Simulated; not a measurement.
# C_F (+1) in a 54-atom cell of LiF (Fm-3m)

One charge state (+1) of a substitutional impurity in LiF (Fm-3m), run in a cell of 54 host atoms with 1 F taken out and 1 C put in.

Program: an electronic-structure code. Level of theory: plane-wave PAW DFT, PBEsol; relaxation and single points of a defect supercell at fixed charge in a uniform background. Results are calculated unless marked as measured.

### 1. The structure

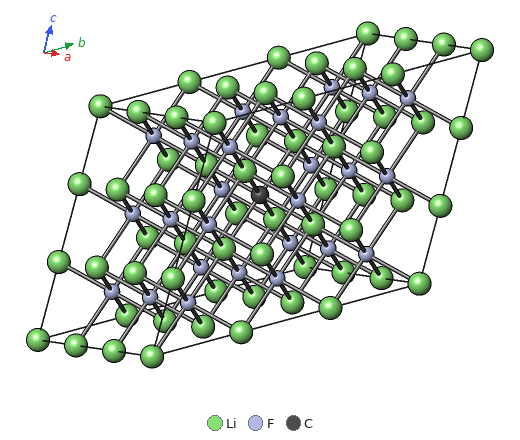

Start, viewed slightly off an axis; lithium green, fluorine light blue, carbon dark grey. Bonds to atoms that aren't drawn are left out. Some periodic images of atoms are drawn too.

The cell holds 54 atoms: 27 Li, 26 F and 1 C. Its edges and angles: a = 8.499 Å, b = 8.499 Å, c = 8.499 Å, α = 60.0°, β = 60.0°, γ = 60.0°. It derives from LiF (space group Fm-3m). Nearest the centre at fractional (0.500, 0.500, 0.500): C28 at 0.00 Å, Li29 at 2.00 Å, Li35 at 2.00 Å, Li51 at 2.00 Å, Li47 at 2.00 Å, Li45 at 2.00 Å, Li33 at 2.00 Å, F12 at 2.83 Å. The cell carries charge +1.

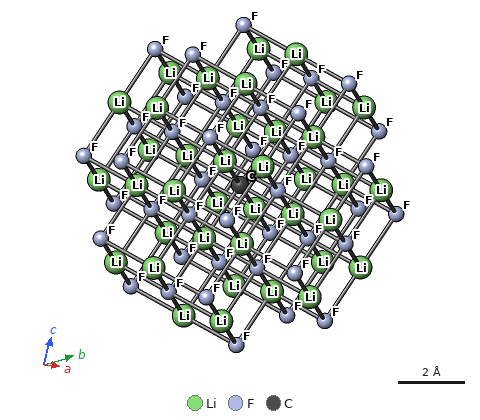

The atoms within 5 Å of the centre.

Structure file:

```xyz
54
Lattice="0.0000 6.0099 6.0099 6.0099 0.0000 6.0099 6.0099 6.0099 0.0000" Properties=species:S:1:pos:R:3 pbc="T T T"
Li    0.0000    0.0000    0.0000
F     2.0033    2.0033    2.0033
Li    2.0033    2.0033    0.0000
F     4.0066    4.0066    2.0033
Li    4.0066    4.0066    0.0000
F     6.0099    6.0099    2.0033
Li    2.0033    0.0000    2.0033
F     4.0066    2.0033    4.0066
Li    4.0066    2.0033    2.0033
F     6.0099    4.0066    4.0066
Li    6.0099    4.0066    2.0033
F     8.0132    6.0099    4.0066
Li    4.0066    0.0000    4.0066
F     6.0099    2.0033    6.0099
Li    6.0099    2.0033    4.0066
F     8.0132    4.0066    6.0099
Li    8.0132    4.0066    4.0066
F    10.0165    6.0099    6.0099
Li    0.0000    2.0033    2.0033
F     2.0033    4.0066    4.0066
Li    2.0033    4.0066    2.0033
F     4.0066    6.0099    4.0066
Li    4.0066    6.0099    2.0033
F     6.0099    8.0132    4.0066
Li    2.0033    2.0033    4.0066
F     4.0066    4.0066    6.0099
Li    4.0066    4.0066    4.0066
C     6.0099    6.0099    6.0099
Li    6.0099    6.0099    4.0066
F     8.0132    8.0132    6.0099
Li    4.0066    2.0033    6.0099
F     6.0099    4.0066    8.0132
Li    6.0099    4.0066    6.0099
F     8.0132    6.0099    8.0132
Li    8.0132    6.0099    6.0099
F    10.0165    8.0132    8.0132
Li    0.0000    4.0066    4.0066
F     2.0033    6.0099    6.0099
Li    2.0033    6.0099    4.0066
F     4.0066    8.0132    6.0099
Li    4.0066    8.0132    4.0066
F     6.0099   10.0165    6.0099
Li    2.0033    4.0066    6.0099
F     4.0066    6.0099    8.0132
Li    4.0066    6.0099    6.0099
F     6.0099    8.0132    8.0132
Li    6.0099    8.0132    6.0099
F     8.0132   10.0165    8.0132
Li    4.0066    4.0066    8.0132
F     6.0099    6.0099   10.0165
Li    6.0099    6.0099    8.0132
F     8.0132    8.0132   10.0165
Li    8.0132    8.0132    8.0132
F    10.0165   10.0165   10.0165
```

Screening for the image-charge correction: ε∞ = 2.09, ε0 = 9.46, from a response run on this crystal (DFPT, PBEsol) at that run's own cell.

The cell's shortest repeat is 8.5 Å.

The run is spin-polarised, with the moment locked to 2 μB.

### 2. Relaxation, PBEsol

Each atom starts 0.05 Å or so off its site in a random direction: a symmetric start keeps its symmetry, and would miss off-centre moves and Jahn–Teller distortions. Forces are taken at one point at (¼, ¼, ¼). The cell holds 1 electron fewer than the neutral one, with a uniform background that keeps it neutral on the whole. The moment is locked at 2 μB to get this spin state; other moments, where tried, are runs of their own.

qp1_M2.relax/input.yaml

```yaml
crystal:
  lattice:
    - [0.0, 2.00329385, 2.00329385]
    - [2.00329385, 0.0, 2.00329385]
    - [2.00329385, 2.00329385, 0.0]
  atoms:
    - { symbol: Li, position: [0.0, 0.0, 0.0] }
    - { symbol: F, position: [0.5, 0.5, 0.5] }
  supercell: [3, 3, 3]
  defects: [{ substitution: { at: 27, symbol: C } }]
total_charge: 1
basis:
  ecutwfc: 420
  xc_grid: 2
hamiltonian:
  xc: pbesol
  pseudopotentials: { kind: paw, paw: { folder: soft_1 }, xc_functional: pbe }
kpoints:
  mp_grid: { grid: [1, 1, 1], shift: [0.25, 0.25, 0.25] }
magnetization:
  spin_polarized: true
  initial_magnetization: 2
  spin_locking: { lock_magnetization: hard }
scf:
  occupations: { method: fixed }
  max_iter: 100
output:
  forces: true
  charged_corrections: { epsilon: 2.09, static_epsilon: 9.46 }
relax:
  f_tol: 0.02
  max_steps: 80
  random_displacement: { amplitude: 0.05, seed: 7148 }
checkpoint:
  write: "../qp1_M2.relax.run"
  compress: false
  write_wavefunctions: true
  write_every: 100000
```

The run is started by

```sh
dft run input.yaml --threads 4 --pin off --max-ram 7536MiB --backend cpu --events-out ev --progress --plain --runs-dir out
```

Numbers of over 12 decimals in the logs are rounded to 6 here.

What it wrote:

```text
[... repeated set-up lines and file paths are left out, and long positions are rounded to six places ...]
Engine: dft, x86_64-unknown-linux-gnu
Pseudopotentials: kind: paw
Pseudopotential: Li, paw, valence charge 3, recommended cutoff 420 eV (normal), soft_1/Li.paw
Pseudopotential: F, paw, valence charge 7, recommended cutoff 420 eV (normal), soft_1/F.paw
Pseudopotential: C, paw, valence charge 4, recommended cutoff 420 eV (normal), soft_1/C.paw
Functional definition: PBEsol
  exchange = pbesol_x
  correlation = pbesol_c
Crystal: 54 atoms, lattice volume = 434.138 Å³
Basis set: ecut = 420 eV, 8441 PW (Γ), exchange–correlation on 120×120×120 points (8 copies of the dense FFT grid, shifted against one another)
Bands: 188, of which v1, the nominal top of the filled ones, is band 133 counted from 1 (132 counted from 0)
Symmetry: 1 space group operations
k-points: 1
Non-local potential: Li, projectors of the file, l = 0: 3, l = 1: 2, l = 2: 1
Non-local potential: F, projectors of the file, l = 0: 2, l = 1: 2, l = 2: 1
Non-local potential: C, projectors of the file, l = 0: 2, l = 1: 2, l = 2: 1
PAW form: soft (Blöchl's): semilocal exchange-correlation on the pseudo side does not see the compensation charge
PAW frozen core: F, regenerated for the run's functional, and the local potential with it (the file was generated under x = pbe(κ = 0.804, μ = 0.219515), c = pbe(β = 0.066725))
PAW frozen core: C, regenerated for the run's functional, and the local potential with it (the file was generated under x = pbe(κ = 0.804, μ = 0.219515), c = pbe(β = 0.066725))
PAW one-centre angular grid: Li, 110 points (default); XC on 64 Gauss nodes
PAW one-centre angular grid: F, 110 points (default); XC on 64 Gauss nodes
PAW one-centre angular grid: C, 110 points (default); XC on 64 Gauss nodes
Initial density: superposition of atomic densities (chi_scale 0.1, normalization cell, long waves kept (reshape's long-wave potential 0.46 eV rms))
Starting moments: Σ|m| = 2 μB on 54 of 54 sites
Initial wavefunctions: pseudopotential atomic-orbital guess
Functional: x = pbesol(κ = 0.804, μ = 0.123457), c = pbesol(β = 0.046)
SCF iter   1: F=—  HF=-26619.037551 eV  |F-HF|=—  |Δ(HF+E_count)|=         —  Δρ=6.37e-2 (↑5.16e-2 ↓6.37e-2)  dr2=1.09e2  dr2_m=5.81e-1  M=2.000 μB ∫|m|=2.028 μB  β_m=0.30  ethr=3.10e-3  ⟨swp⟩=4.0  Hψ=1191  notcnv=0  defer=96
preconditioner: auto → Resta (q_TF=auto, 2.514 Å⁻¹)  ε∞=2.9  [insulator: Δε(μ)=0.007 eV  Ē_g=18.935 eV  n_scr=112 (ndim 8)  ℏωp=25.9 eV  f_vac=0.000  ε∞_Penn≈2.9]
spin=Collinear: Resta preconditioning applied to the charge; magnetization (m = ρ↑ − ρ↓) channel mixes plain (no charge-response kernel on spin).
SCF iter   2: F=—  HF=-26616.223344 eV  |F-HF|=—  |Δ(HF+E_count)|=    2.81e0  Δρ=4.01e-2 (↑2.63e-2 ↓4.01e-2)  dr2=1.21e1  dr2_m=1.06e0  M=2.000 μB ∫|m|=2.130 μB  β_m=0.28  ethr=3.10e-3  ⟨swp⟩=3.0  Hψ=622  notcnv=0  defer=104
SCF iter   3: F=—  HF=-26615.797017 eV  |F-HF|=—  |Δ(HF+E_count)|=   4.26e-1  Δρ=2.94e-2 (↑1.98e-2 ↓2.94e-2)  dr2=5.97e0  dr2_m=7.32e-1  M=2.000 μB ∫|m|=2.117 μB  β_m=0.45  ethr=3.10e-3  ⟨swp⟩=2.0  Hψ=418  notcnv=0  defer=105
SCF iter   4: F=—  HF=-26616.446007 eV  |F-HF|=—  |Δ(HF+E_count)|=   6.49e-1  Δρ=1.10e-2 (↑1.10e-2 ↓9.25e-3)  dr2=1.16e0  dr2_m=1.07e-1  M=2.000 μB ∫|m|=2.116 μB  β_m=0.56  ethr=2.24e-3  ⟨swp⟩=2.0  Hψ=557  notcnv=0  defer=105
SCF iter   5: F=—  HF=-26617.433593 eV  |F-HF|=—  |Δ(HF+E_count)|=   9.88e-1  Δρ=3.35e-2 (↑3.35e-2 ↓8.16e-3)  dr2=1.07e1  dr2_m=7.66e-1  M=2.000 μB ∫|m|=3.920 μB  β_m=0.60  ethr=4.35e-4  ⟨swp⟩=2.0  Hψ=564  notcnv=0  defer=105  recentre
SCF iter   6: F=—  HF=-26616.703118 eV  |F-HF|=—  |Δ(HF+E_count)|=   7.30e-1  Δρ=2.67e-2 (↑2.67e-2 ↓6.97e-3)  dr2=6.91e0  dr2_m=4.85e-1  M=2.000 μB ∫|m|=3.942 μB  β_m=0.80  ethr=4.35e-4  ⟨swp⟩=2.0  Hψ=476  notcnv=0  defer=105
SCF iter   7: F=—  HF=-26616.453702 eV  |F-HF|=—  |Δ(HF+E_count)|=   2.49e-1  Δρ=1.17e-2 (↑1.17e-2 ↓7.92e-3)  dr2=4.33e-1  dr2_m=2.39e-1  M=2.000 μB ∫|m|=2.441 μB  β_m=0.64  ethr=4.35e-4  ⟨swp⟩=2.0  Hψ=530  notcnv=0  defer=105
SCF iter   8: F=—  HF=-26616.466215 eV  |F-HF|=—  |Δ(HF+E_count)|=   1.25e-2  Δρ=8.04e-3 (↑8.04e-3 ↓3.87e-3)  dr2=1.30e-1  dr2_m=1.14e-1  M=2.000 μB ∫|m|=2.313 μB  β_m=0.52  ethr=1.63e-4  ⟨swp⟩=2.0  Hψ=558  notcnv=0  defer=105
SCF iter   9: F=—  HF=-26616.478186 eV  |F-HF|=—  |Δ(HF+E_count)|=   1.20e-2  Δρ=6.06e-3 (↑6.06e-3 ↓3.11e-3)  dr2=6.80e-2  dr2_m=7.01e-2  M=2.000 μB ∫|m|=2.279 μB  β_m=0.67  ethr=4.90e-5  ⟨swp⟩=2.5  Hψ=364  notcnv=0  defer=105
SCF iter  10: F=—  HF=-26616.514120 eV  |F-HF|=—  |Δ(HF+E_count)|=   3.59e-2  Δρ=2.75e-3 (↑2.75e-3 ↓8.12e-4)  dr2=3.70e-2  dr2_m=8.69e-3  M=2.000 μB ∫|m|=2.197 μB  β_m=0.67  ethr=2.56e-5  ⟨swp⟩=3.0  Hψ=507  notcnv=0  defer=105
SCF iter  11: F=—  HF=-26616.512315 eV  |F-HF|=—  |Δ(HF+E_count)|=   1.81e-3  Δρ=1.68e-3 (↑1.68e-3 ↓3.44e-4)  dr2=1.40e-2  dr2_m=2.68e-3  M=2.000 μB ∫|m|=2.170 μB  β_m=0.63  ethr=1.39e-5  ⟨swp⟩=2.5  Hψ=420  notcnv=0  defer=106
SCF iter  12: F=—  HF=-26616.511166 eV  |F-HF|=—  |Δ(HF+E_count)|=   1.15e-3  Δρ=1.37e-3 (↑1.37e-3 ↓1.17e-4)  dr2=8.85e-3  dr2_m=1.87e-3  M=2.000 μB ∫|m|=2.167 μB  β_m=0.82  ethr=5.27e-6  ⟨swp⟩=2.0  Hψ=342  notcnv=0  defer=105
SCF iter  13: F=—  HF=-26616.510861 eV  |F-HF|=—  |Δ(HF+E_count)|=   3.04e-4  Δρ=1.02e-3 (↑1.02e-3 ↓3.28e-4)  dr2=6.08e-3  dr2_m=9.39e-4  M=2.000 μB ∫|m|=2.157 μB  β_m=0.74  ethr=3.33e-6  ⟨swp⟩=2.5  Hψ=462  notcnv=0  defer=106
SCF iter  14: F=—  HF=-26616.510357 eV  |F-HF|=—  |Δ(HF+E_count)|=   5.04e-4  Δρ=8.28e-4 (↑8.28e-4 ↓1.41e-4)  dr2=3.94e-3  dr2_m=7.20e-4  M=2.000 μB ∫|m|=2.156 μB  β_m=0.71  ethr=2.28e-6  ⟨swp⟩=2.0  Hψ=483  notcnv=0  defer=106
SCF iter  15: F=—  HF=-26616.509729 eV  |F-HF|=—  |Δ(HF+E_count)|=   6.28e-4  Δρ=5.42e-4 (↑5.42e-4 ↓1.58e-4)  dr2=9.94e-4  dr2_m=2.70e-4  M=2.000 μB ∫|m|=2.156 μB  β_m=0.65  ethr=1.48e-6  ⟨swp⟩=2.5  Hψ=447  notcnv=0  defer=106
SCF iter  16: F=—  HF=-26616.509676 eV  |F-HF|=—  |Δ(HF+E_count)|=   5.37e-5  Δρ=4.40e-4 (↑4.40e-4 ↓4.85e-5)  dr2=5.12e-4  dr2_m=1.92e-4  M=2.000 μB ∫|m|=2.157 μB  β_m=0.75  ethr=3.74e-7  ⟨swp⟩=2.0  Hψ=461  notcnv=0  defer=106
SCF iter  17: F=—  HF=-26616.509731 eV  |F-HF|=—  |Δ(HF+E_count)|=   5.50e-5  Δρ=3.26e-4 (↑3.26e-4 ↓8.44e-5)  dr2=3.15e-4  dr2_m=1.05e-4  M=2.000 μB ∫|m|=2.154 μB  β_m=0.88  ethr=1.93e-7  ⟨swp⟩=2.0  Hψ=468  notcnv=0  defer=106
SCF iter  18: F=—  HF=-26616.509789 eV  |F-HF|=—  |Δ(HF+E_count)|=   5.85e-5  Δρ=4.21e-4 (↑4.21e-4 ↓1.01e-4)  dr2=5.88e-4  dr2_m=1.57e-4  M=2.000 μB ∫|m|=2.154 μB  β_m=0.38  ethr=1.19e-7  ⟨swp⟩=2.0  Hψ=494  notcnv=0  defer=106
[...]
relax step   3: F+E_penalty+E_count = -26617.97762813 eV  Δ(F+E_penalty+E_count) = -4.387e-1 eV  max|allowed force component| = 3.640e-1 eV/Å  Δτ_max = 0.2000 Å  (6 SCF iters, dr2 threshold 7.36e-5 eV, accepted)
relax step   4: F+E_penalty+E_count = -26618.10077932 eV  Δ(F+E_penalty+E_count) = -1.232e-1 eV  max|allowed force component| = 1.366e-1 eV/Å  Δτ_max = 0.0625 Å  (7 SCF iters, dr2 threshold 1.49e-5 eV, accepted)
relax step   5: F+E_penalty+E_count = -26618.12692286 eV  Δ(F+E_penalty+E_count) = -2.614e-2 eV  max|allowed force component| = 1.868e-1 eV/Å  Δτ_max = 0.0286 Å  (8 SCF iters, dr2 threshold 2.10e-6 eV, accepted)
relax step   6: F+E_penalty+E_count = -26618.21435555 eV  Δ(F+E_penalty+E_count) = -8.743e-2 eV  max|allowed force component| = 4.538e-1 eV/Å  Δτ_max = 0.1404 Å  (8 SCF iters, dr2 threshold 4.91e-6 eV, accepted)
relax step   7: F+E_penalty+E_count = -26618.39896783 eV  Δ(F+E_penalty+E_count) = -1.846e-1 eV  max|allowed force component| = 6.771e-1 eV/Å  Δτ_max = 0.1096 Å  (7 SCF iters, dr2 threshold 1.00e-4 eV, accepted)
relax step   8: F+E_penalty+E_count = -26618.81848288 eV  Δ(F+E_penalty+E_count) = -4.195e-1 eV  max|allowed force component| = 3.486e-1 eV/Å  Δτ_max = 0.1953 Å  (7 SCF iters, dr2 threshold 1.00e-4 eV, accepted)
relax step   9: F+E_penalty+E_count = -26618.42967487 eV  Δ(F+E_penalty+E_count) = +3.888e-1 eV  max|allowed force component| = 4.467e0 eV/Å  Δτ_max = 0.1951 Å  (7 SCF iters, dr2 threshold 3.22e-5 eV, rejected (line search))
relax step  10: F+E_penalty+E_count = -26618.92560696 eV  Δ(F+E_penalty+E_count) = -1.071e-1 eV  max|allowed force component| = 3.882e-1 eV/Å  Δτ_max = 0.0976 Å  (9 SCF iters, accepted)
relax step  11: F+E_penalty+E_count = -26618.94631388 eV  Δ(F+E_penalty+E_count) = -2.071e-2 eV  max|allowed force component| = 1.034e-1 eV/Å  Δτ_max = 0.0602 Å  (5 SCF iters, dr2 threshold 3.99e-5 eV, accepted)
relax step  12: F+E_penalty+E_count = -26618.94870864 eV  Δ(F+E_penalty+E_count) = -2.395e-3 eV  max|allowed force component| = 5.543e-3 eV/Å  Δτ_max = 0.0146 Å  (5 SCF iters, dr2 threshold 7.58e-7 eV, accepted)
iter 1 solved again at ethr=1.87e-10 eV; its pass at ethr=3.10e-3 eV (dr2=4.96e-7 eV) is discarded
SCF iter   1: F=—  HF=-26618.948709 eV  |F-HF|=—  |Δ(HF+E_count)|=         —  Δρ=7.59e-6 (↑6.58e-6 ↓7.59e-6)  dr2=4.95e-7  dr2_m=7.58e-9  M=2.000 μB ∫|m|=2.048 μB  β_m=0.30  ethr=1.87e-10  ⟨swp⟩=1.0  Hψ=876  notcnv=0  defer=97
SCF iter   2: F=—  HF=-26618.948709 eV  |F-HF|=—  |Δ(HF+E_count)|=   4.05e-9  Δρ=4.01e-6 (↑3.80e-6 ↓4.01e-6)  dr2=1.79e-7  dr2_m=4.10e-9  M=2.000 μB ∫|m|=2.048 μB  β_m=0.46  ethr=1.86e-10  ⟨swp⟩=2.5  Hψ=415  notcnv=0  defer=97
SCF iter   3: F=-26618.948709 eV  HF=-26618.948709 eV  |F-HF|=1.98e-8  |Δ(HF+E_count)|=   7.44e-8  Δρ=1.63e-6 (↑1.60e-6 ↓1.63e-6)  dr2=4.25e-8  dr2_m=9.00e-10  M=2.000 μB ∫|m|=2.048 μB  ethr=3.76e-11  ⟨swp⟩=3.0  Hψ=879  notcnv=0
SCF 13 converged in 3 iterations: F = -26618.948709 eV  dr2 = 4.25e-8
relax step  13: F+E_penalty+E_count = -26618.94870880 eV  Δ(F+E_penalty+E_count) = -1.639e-7 eV  max|allowed force component| = 5.583e-3 eV/Å  Δτ_max = 0.0000 Å  (3 SCF iters, accepted)
NSCF: frozen V_eff on 1 k-points
the band table was solved once a step of the walk had ended and its energy, with any forces and stress, was formed, with the checks that follow a solve (1825 applications of the Hamiltonian). They found nothing against the state; [...]
SCF converged after 3 iterations
Magnetization: 2.0000 μB (134.0000 up, 132.0000 down)
Absolute magnetization: 2.0479 μB (∫|ρ↑−ρ↓|, with the PAW one-centre terms)
Spin contamination: 0.0065 ħ² per cell (⟨S²⟩ above its minimum at these occupations)
Per-site moments (μB) at R_I (Å): [(5.518648582337933e-5, 0.811972), (-5.8207368762540666e-5, 0.801455), (9.460193342473258e-6, 0.806522), [... 51 left out ...]
Free energy (F): -26618.948709 eV
Harris-Foulkes:  -26618.948709 eV  (|F-HF|=1.98e-8)
Internal energy: -26618.948709 eV  (E = F + TS)
E sigma→0 (E₀):  -26618.948709 eV
Fermi energy:    4.120722 (↑ 4.120722, ↓ 1.024508) eV
--- Per-component energies (eV) ---
  E_band       = -3105.668592
  E_kinetic    = 5700.930740
  E_local      = -17331.564797  (includes V_loc(G=0)·N_el)
  E_nonlocal   = 1778.332954
  E_hartree    = 6017.992762
  E_xc         = -2279.579273
  E_vxc        = -2942.309927  (∫ρ·V_xc dr)
  E_paw        = -5861.300438  (= ΣΔE_a)
  E_vpaw       = -2347.067320  (= ΣTr[D̂ρ^β])
  E_aug_tail   = 0.025822  (compensation charges beyond the density's cutoff)
  E_ewald      = -14644.911088
  E_core_change = 1.124610  (= ΣΔE_core)
  E_smearing   = -0.000000  (= −TS)
  E_closure    = -0.000000  (closes the sum)
  E_deformation_potential = 15.856581  (in the stress; not in F)
  Σ components = -26618.948709   (vs F -26618.948709, Δ=0.00e0)
--- Forces (eV/Å), atoms counted from 1 ---
  atom   1  Li     0.00027227    -0.00013199    -0.00017463
  atom   2  F     -0.00134358    -0.00115165     0.00095142
  [... 7 atoms left out ...]
  atom  10  F     -0.00147232    -0.00209986    -0.00233057
  [... 13 atoms left out ...]
  atom  24  F     -0.00184433     0.00104886    -0.00188810
  [... 3 atoms left out ...]
  atom  28  C      0.00289512    -0.00204046    -0.00269667
  atom  29  Li     0.00221741     0.00040471     0.00239149
  [... 2 atoms left out ...]
  atom  32  F      0.00082804    -0.00218495     0.00048511
  atom  33  Li    -0.00178481     0.00064790    -0.00037161
  [... 1 atom left out ...]
  atom  35  Li    -0.00223815     0.00337251    -0.00197206
  [... 9 atoms left out ...]
  atom  45  Li    -0.00063290    -0.00135657     0.00401905
  [... 1 atom left out ...]
  atom  47  Li     0.00143777     0.00004900     0.00057297
  [... 3 atoms left out ...]
  atom  51  Li    -0.00429717     0.00046845     0.00025318
  [... 3 atoms left out ...]
  max |Σ_I F_I| component: 7.15e-5 eV/Å
--- Charged-cell corrections in eV (Makov–Payne, q = +1.000 e, ε = 9.460) ---
  F (periodic)     = -26618.948709  (uncorrected; the corrections below are reported, never added to it)
  E_corr1          = +0.290309  (monopole, q²α_M/2εL)
  F Makov-Payne    = -26618.658399  (F + E_corr1; no measured alignment; for a localised charge, not one spread in a band: unchecked)
  no potential alignment in this run, which stands beside a crystal: run the host's input off dft write-host-input, and read the two finished runs by dft place-levels (neither reads a slab, a wire or a sheet, whose cell leaves a vacuum)
--- Band table (eV) ---
  k-point 0 ↑: bands = ["-39.2694", "-39.2601", "-39.1887", "-39.1826", [... 180 left out ...] "18.3707", "18.5526", "18.7058", "18.7904"]
  k-point 0 ↓: bands = ["-39.2557", "-39.2456", "-39.1886", "-39.1825", [... 180 left out ...] "18.4072", "18.6118", "18.8460", "18.9428"]
--- Relaxed structure (13 steps of the walk, 12 accepted, 0 SCFs on fresh bases) ---
  F+E_penalty+E_count = -26618.94870880 eV   max|allowed force component| = 5.583e-3 eV/Å
  atoms:
    - { symbol: Li, position: [-0.002015, 0.000144, 0.002692] }
    - { symbol: F, position: [0.166609, 0.177298, 0.154676] }
    [... 7 atoms left out ...]
    - { symbol: F, position: [0.162047, 0.497183, 0.495367] }
    [... 13 atoms left out ...]
    - { symbol: F, position: [0.505360, 0.154045, 0.838968] }
    [... 3 atoms left out ...]
    - { symbol: C, position: [0.448914, 0.500001, 0.552011] }
    - { symbol: Li, position: [0.331920, 0.285915, 0.665156] }
    [... 2 atoms left out ...]
    - { symbol: F, position: [0.500641, 0.831153, 0.169807] }
    - { symbol: Li, position: [0.325166, 0.678180, 0.319600] }
    [... 1 atom left out ...]
    - { symbol: Li, position: [0.333945, 0.715922, 0.667184] }
    [... 9 atoms left out ...]
    - { symbol: Li, position: [0.666111, 0.325352, 0.334374] }
    [... 1 atom left out ...]
    - { symbol: Li, position: [0.680970, 0.322109, 0.675629] }
    [... 3 atoms left out ...]
    - { symbol: Li, position: [0.666302, 0.674957, 0.334570] }
    [... 3 atoms left out ...]
```

The job ended after 53 s (4 threads of Intel Xeon 6975P-C (Granite Rapids), shared host; peak memory 1.2 GiB; 3.3 min of CPU time).

(Continued in part 2 of 2.)

[Logs are printed without paths, hosts, clocks, repeated set-up lines and the standing remarks that a program may print on its own settings, such as how far it seeks lower states.]

[Hosts, paths, dates, database ids (printed as entryN), source tags and the programs' standing remarks are cut or masked in the printed files.]

[A defect's name tells the site on which it was built; relaxed atoms can leave that site.]

[For some hosts the program warned that the k-mesh of the response run may be too coarse for force constants and the static dielectric constant; such warnings are not shown here.]
